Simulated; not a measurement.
# MgB2C2 (Pnnm): B_Mg, q = 0, part 2 of 2

Aim: the structure, spin and electronic states of B_Mg in MgB2C2 (Pnnm) with charge 0. The model is a cell of 60 host atoms with 1 Mg taken out and 1 B put in.

Plane-wave PAW DFT, PBEsol; relaxation and single points of a defect supercell.

So far. Step 2 (Relaxing the atoms, PBEsol): Among the atoms that came to bonding distance: B25–B44 1.87 Å (from 2.44); B45–B44 1.87 Å (from 2.44); B52–B44 1.84 Å (from 2.42).

### 3. Levels and charges at this geometry

Level of this step: plane-wave PAW DFT, PBEsol; single point of a neutral defect supercell on the structure relaxed with PBEsol; PAW set soft_1.

This run also reports how far each state near the gap is spread, and the spin density at the nuclei.

q0_M1.point/input.yaml reads:

```yaml
crystal:
  checkpoint: "../q0_M1.relax_smeared.run"
  host: checkpoint
basis:
  ecutwfc: 420
  xc_grid: 2
hamiltonian:
  xc: pbesol
  pseudopotentials: { kind: paw, paw: { folder: soft_1 }, xc_functional: pbe }
kpoints:
  mp_grid: { grid: [1, 1, 1] }
magnetization:
  spin_polarized: true
  initial_magnetization: 1
  spin_locking: { lock_magnetization: hard }
scf:
  occupations: { method: fermi_dirac, width: 0.01 }
  max_iter: 60
output:
  forces: true
  eigenvalues: true
  charged_corrections:
    epsilon: [10.49, 6.47, 9.36]
    static_epsilon: [15.97, 10.3, 13.23]
    defect_position: [0.5, 0.5, 0.666667]
  eigenstates: { localisation: true }
  populations: true
  efg: {}
  band_densities: [{ bands: [v1, v1] }, { bands: [c1, c1] }]
  write_density: true
  write_potential: true
  volumetric_format: npy
checkpoint:
  read: "../q0_M1.relax_smeared.run"
  write: "../q0_M1.point.run"
  compress: false
  write_wavefunctions: false
  write_every: 100000
```

On the command line:

```sh
> dft run input.yaml --threads 4 --pin off --max-ram 7536MiB --backend cpu --events-out ev --progress --plain --runs-dir out
```

Numbers of over 12 decimals in the logs are rounded to 6 here.

Output:

```text
[...]
crystal.checkpoint: the structure is that of <dir>, a `relax` run, at its step 12: its result, under pbesol at a charge of 0 e; 60 atoms read, 0 with a starting moment; crystal.structure_sha256 for this input is
[...]
Crystal: 60 atoms, lattice volume = 549.435 Å³
Basis set: ecut = 420 eV, 10723 PW (Γ), exchange–correlation on 120×120×120 points (8 copies of the dense FFT grid, shifted against one another)
Bands: 201, of which v1, the nominal top of the filled ones, is band 141 counted from 1 (140 counted from 0)
Symmetry: 1 space group operations
[...]
k-points: 1
[...]
Starting moments: Σ|m| = 1 μB on 60 of 60 sites; this step starts from the density that it was given
[...]
SCF iter   1: F=—  HF=-30774.693352 eV  |F-HF|=—  |Δ(HF+E_count)|=         —  Δρ=6.82e-7 (↑6.82e-7 ↓6.73e-7)  dr2=1.26e-8  dr2_m=1.49e-10  M=1.000 μB ∫|m|=1.124 μB  β_m=0.30  ethr=1.42e-11  ⟨swp⟩=3.5  Hψ=961  notcnv=0
[...]
SCF iter   2: F=-30774.693352 eV  HF=-30774.693352 eV  |F-HF|=1.02e-9  |Δ(HF+E_count)|=  6.26e-10  Δρ=5.11e-7 (↑5.11e-7 ↓5.08e-7)  dr2=6.95e-9  dr2_m=9.46e-11  M=1.000 μB ∫|m|=1.124 μB  ethr=4.48e-12  ⟨swp⟩=6.0  Hψ=1607  notcnv=0
SCF 1 converged in 2 iterations: F = -30774.693352 eV  dr2 = 6.95e-9
[...]
SCF converged after 2 iterations
Magnetization: 1.0000 μB (141.0000 up, 140.0000 down)
Absolute magnetization: 1.1260 μB (∫|ρ↑−ρ↓|, with the PAW one-centre terms)
[...]
Per-site moments (μB) at R_I (Å): [(-0.000116443, 0.957856), (-0.000167532, 0.952517), (0.000155822, 0.950062), [... 57 left out ...]
Free energy (F): -30774.693352 eV
[...]
Internal energy: -30774.693352 eV  (E = F + TS)
E sigma→0 (E₀):  -30774.693352 eV
Fermi energy:    9.001569 (↑ 9.001908, ↓ 8.627756) eV
[...]
--- Forces (eV/Å), atoms counted from 1 ---
  atom   1  Mg    -0.00136973     0.00043171     0.00022860
  atom   2  Mg    -0.00119759    -0.00112603     0.00036573
  [... 25 atoms left out ...]
  atom  28  B      0.00206710     0.00201842     0.00130978
  [... 5 atoms left out ...]
  atom  34  C     -0.00152808    -0.00080856    -0.00144750
  atom  35  C     -0.00191082     0.00007444     0.00114968
  [... 8 atoms left out ...]
  atom  44  B     -0.00005163     0.00036605     0.00021198
  [... 3 atoms left out ...]
  atom  48  B      0.00156311     0.00393929    -0.00044718
  atom  49  B     -0.00353058     0.00380523     0.00055093
  [... 4 atoms left out ...]
  atom  54  C     -0.00222817    -0.00192259     0.00188493
  atom  55  C     -0.00211357    -0.00077585    -0.00066009
  [... 1 atom left out ...]
  atom  57  C     -0.00161058     0.00016278     0.00023969
  [... 2 atoms left out ...]
  atom  60  C     -0.00179312    -0.00482036     0.00012354
  max |Σ_I F_I| component: 5.09e-5 eV/Å
--- PAW observables at the nuclei: V_zz in 10²¹ V/m², potentials from the cell's mean, atoms counted from 1 ---
  [... 54 lines on atoms farther from the defect left out ...]
  atom  28  B  V_zz =    +3.238984   η = 0.0963   by run symmetry: allowed
            electrostatic potential = -325.130039 V   contact ρ = 482.496245 e/Å³   contact ρ_s (e/Å³): all electrons -0.001195, valence -0.000932
  [... 10 lines on atoms farther from the defect left out ...]
  atom  34  C  V_zz =    +3.172021   η = 0.1706   by run symmetry: allowed
[...]
atom  35  C  V_zz =    +2.247176   η = 0.3768   by run symmetry: allowed
[...]
atom  44  B  V_zz =    -0.505911   η = 0.6048   by run symmetry: allowed
[...]
atom  48  B  V_zz =    +3.238922   η = 0.0963   by run symmetry: allowed
[...]
atom  49  B  V_zz =    +3.295083   η = 0.3349   by run symmetry: allowed
[...]
atom  54  C  V_zz =    +3.171735   η = 0.1707   by run symmetry: allowed
[...]
atom  55  C  V_zz =    +2.247669   η = 0.3765   by run symmetry: allowed
[...]
atom  57  C  V_zz =    +2.547563   η = 0.1180   by run symmetry: allowed
[...]
atom  60  C  V_zz =    +3.060873   η = 0.3278   by run symmetry: allowed
[...]
--- Band table (eV) ---
[...]
--- Löwdin populations: 60 sites ---
  site symbol       q [e]    m [muB]
     0     Mg      8.3181     0.0008
     1     Mg      8.3158     0.0000
  [... 25 atoms left out ...]
    27      B      3.0868    -0.0035
  [... 5 atoms left out ...]
    33      C      4.5428     0.0324
    34      C      4.4384     0.0189
  [... 8 atoms left out ...]
    43      B      2.8412     0.6031
  [... 3 atoms left out ...]
    47      B      3.0868    -0.0035
    48      B      3.0543    -0.0037
  [... 4 atoms left out ...]
    53      C      4.5428     0.0324
    54      C      4.4384     0.0189
  [... 1 atom left out ...]
    56      C      4.4390    -0.0058
  [... 2 atoms left out ...]
    59      C      4.5543     0.0060
  spilling = 0.005266 (of n_electrons = 281.000000)
--- Band densities, each state counted as filled ---
  window                                       electrons  max residual (eV)  cut levels
  bands: [v1, v1]                    1.000000 + 1.000000             1.0e-5           0
  bands: [c1, c1]                    1.000000 + 1.000000             1.2e-5           0
```

Elapsed: 9.6 s, on 4 threads of Arm Neoverse V1, shared host; peak memory 0.88 GiB.

States next to the filling edge at the first k-point, on the run's own zero (eigenstates.tsv). The participation number counts the atoms that a state is spread over, of 60; bands count from 0.

| spin | band | energy (eV) | occupation | participation | largest share on | share |
| --- | --- | --- | --- | --- | --- | --- |
| down | 134 | 6.834 | 1.00 | 41.2 | C15 | 0.07 |
| down | 135 | 7.009 | 1.00 | 21.6 | C60 | 0.13 |
| down | 136 | 7.024 | 1.00 | 19.8 | C34 | 0.10 |
| down | 137 | 7.164 | 1.00 | 23.0 | C18 | 0.06 |
| down | 138 | 7.628 | 1.00 | 23.3 | C60 | 0.06 |
| down | 139 | 7.902 | 1.00 | 45.0 | C14 | 0.03 |
| down | 140 | 9.357 | 0.00 | 30.5 | B25 | 0.06 |
| down | 141 | 9.367 | 0.00 | 27.6 | B51 | 0.11 |
| down | 142 | 9.391 | 0.00 | 24.5 | B44 | 0.14 |
| down | 143 | 9.948 | 0.00 | 24.6 | B44 | 0.16 |
| down | 144 | 10.241 | 0.00 | 27.2 | B9 | 0.06 |
| up | 135 | 6.961 | 1.00 | 21.1 | C60 | 0.13 |
| up | 136 | 6.992 | 1.00 | 19.9 | C34 | 0.10 |
| up | 137 | 7.156 | 1.00 | 22.9 | C18 | 0.06 |
| up | 138 | 7.620 | 1.00 | 23.3 | C60 | 0.06 |
| up | 139 | 7.871 | 1.00 | 46.0 | C14 | 0.03 |
| up | 140 | 8.677 | 1.00 | 7.3 | B44 | 0.35 |
| up | 141 | 9.330 | 0.00 | 30.2 | B25 | 0.06 |
| up | 142 | 9.343 | 0.00 | 27.6 | B51 | 0.11 |
| up | 143 | 9.730 | 0.00 | 40.4 | B6 | 0.05 |
| up | 144 | 10.215 | 0.00 | 26.9 | B9 | 0.06 |
| up | 145 | 10.380 | 0.00 | 27.9 | B49 | 0.09 |

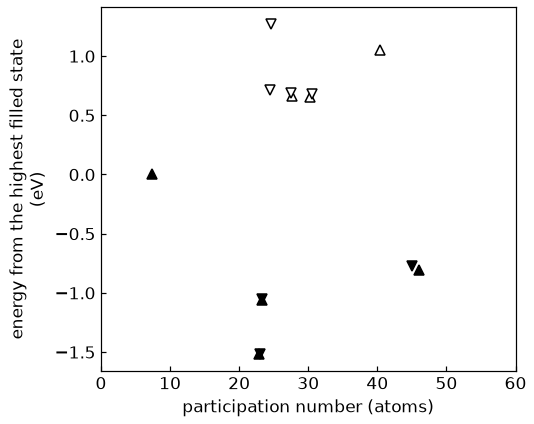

States next to the filling edge at the first k-point: energy against spread. Filled marks are occupied, open marks empty; triangles up and down are the spins.

Under PBEsol at the zone centre alone, the highest filled state is spin up, spread over 7 of 60 atoms, and the lowest empty one, 0.65 eV above it, is spin up, spread over 30 of 60 atoms.

Valence electrons by atom (Löwdin), nearest atoms first, with the excess over far atoms of the same element, which can also hold differences between inequivalent host sites (the log counts sites from 0):

| atom | distance from the centre (Å) | electrons | excess |
| --- | --- | --- | --- |
| B44 | 0.99 | 2.841 | -0.326 |
| C55 | 2.34 | 4.438 | -0.167 |
| C57 | 2.34 | 4.439 | -0.167 |
| C35 | 2.34 | 4.438 | -0.167 |
| C54 | 2.36 | 4.543 | -0.063 |
| B49 | 2.37 | 3.054 | -0.113 |
| C34 | 2.37 | 4.543 | -0.063 |
| B48 | 2.42 | 3.087 | -0.080 |

The largest moments in the atoms' spheres: B44 0.21, C54 0.02, C34 0.02, C35 0.01, C55 0.01, C59 0.01 μB.

Isotropic hyperfine couplings from the contact spin densities (Fermi contact term with core polarisation, no dipolar part), the largest:

| atom | isotope | distance from the centre (Å) | contact spin density (e/Å³) | A (MHz) |
| --- | --- | --- | --- | --- |
| B44 | 11B | 0.99 | 2.08 | 441.4 |
| C57 | 13C | 2.34 | 0.183 | 30.5 |
| C60 | 13C | 2.46 | 0.103 | 17.1 |
| C34 | 13C | 2.37 | 0.0803 | 13.4 |
| C54 | 13C | 2.36 | 0.0802 | 13.4 |
| C35 | 13C | 2.34 | 0.0470 | 7.8 |
| C55 | 13C | 2.34 | 0.0470 | 7.8 |
| Mg22 | 25Mg | 4.42 | 0.154 | -6.3 |
| Mg42 | 25Mg | 4.41 | 0.154 | -6.2 |
| C59 | 13C | 3.83 | 0.0343 | 5.7 |

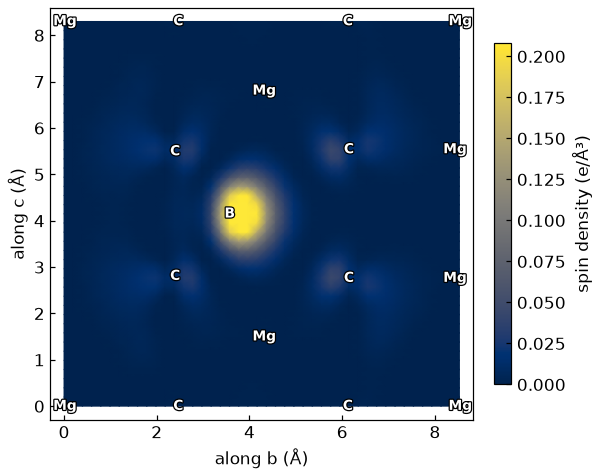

Spin density in the bc plane at fractional x = 0.500, through the centre, with atoms of Mg and C and B within 0.45 Å of it.

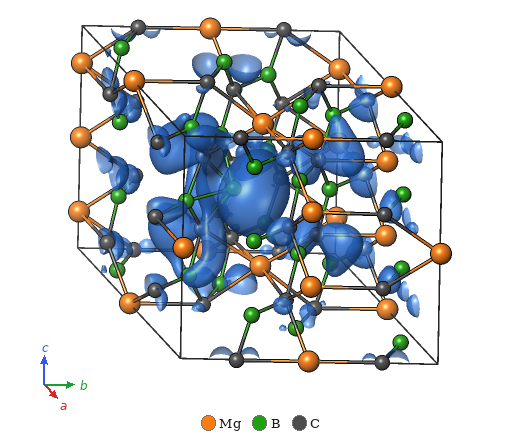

Surface of spin density = 0.0044 e/Å³, which holds about 70 % of the integral of its size.

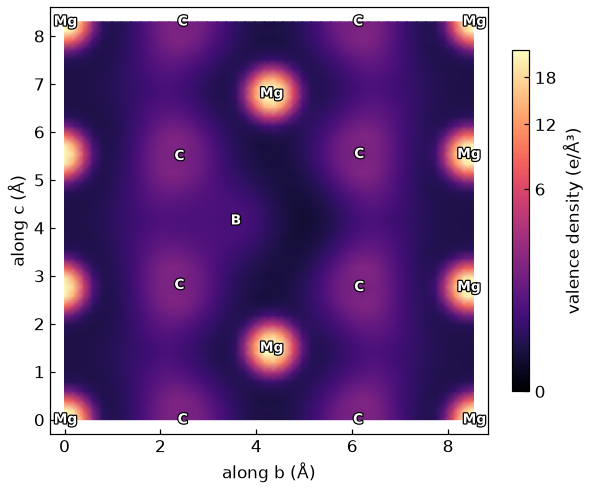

Valence density in the bc plane at fractional x = 0.500, through the centre, with atoms of Mg and C and B within 0.45 Å of it. It is the smooth field of the valence electrons, not physical close to the nuclei. The colour scale is stretched toward low values.

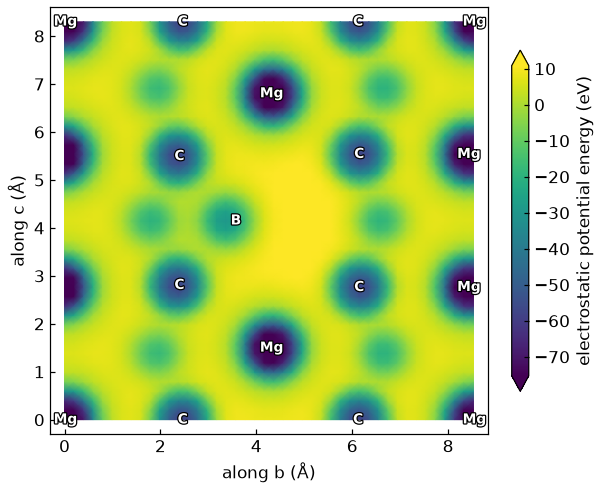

Electrostatic potential energy in the bc plane at fractional x = 0.500, through the centre, with atoms of Mg and C and B within 0.45 Å of it. With pseudopotentials it is smooth inside the atoms' cores, unlike the true potential.

From the caveats of place-levels on the PBEsol run of this state at the zone centre alone, each cut to its opening words:

- charge 0 (1 μB): its only k-point is the zone centre, where a defect's energies can be off by tenths of an eV or more
- charge 0 (1 μB): its displacements don't fall off away from the defect: farther atoms stand 0.027 Å off the host's places
- charge 0 (1 μB): flagged: stability check not made

### 4. What came out

```json
{
 "charge": "0",
 "total moment": "1.00 μB, locked in the input",
 "energy gained in the first finished relaxation of this state as set up": "3.06 eV, from the randomly displaced start",
 "largest displacement from the ideal sites": "0.99 Å",
 "neighbours of B44": "C 1.71, C 1.73, C 1.73, B 1.84, B 1.87, B 1.87 Å",
 "move of B44 off its site": "0.99 Å",
 "highest filled state at the first k-point": "spin up, spread over 7 of 60 atoms",
 "lowest empty state at the first k-point": "0.65 eV above it, spin up, spread over 30 of 60 atoms",
 "largest contact hyperfine coupling": "441 MHz (11B, B44)"
}
```

At charge 0 the cell relaxes by 3.06 eV from its start (a figure that depends in part on that start) in its first finished relaxation; after the last one (PBEsol) atoms stand up to 0.99 Å from the ideal sites; at the first k-point the highest filled state is spread over 7 of 60 atoms and the lowest empty one lies 0.65 eV above it. place-levels (PBEsol) holds charge 0 at 1 μB. The energy fell by 3.064 eV from the randomly displaced start; against the sites as typed, B44 ends farthest off, by 0.99 Å, once the mean shift is taken out. B44 ends 0.99 Å from where it was put, so the defect's name tells the start alone. Keep in mind: sampling at the zone centre alone can move energies of charged and open-shell states by tenths of an eV or more in cells of this size; the images are only 8.3 Å apart; PBEsol makes the gap too small and tends to spread out bound carriers.

[Logs are printed without paths, hosts, clocks, repeated set-up lines and the standing remarks that a program may print on its own settings, such as how far it seeks lower states.]

[Hosts, paths, dates, database ids (printed as entryN), source tags and the programs' standing remarks are cut or masked in the printed files.]

[A defect's name tells the site on which it was built; relaxed atoms can leave that site.]

[For some hosts the program warned that the k-mesh of the response run may be too coarse for force constants and the static dielectric constant; such warnings are not shown here.]
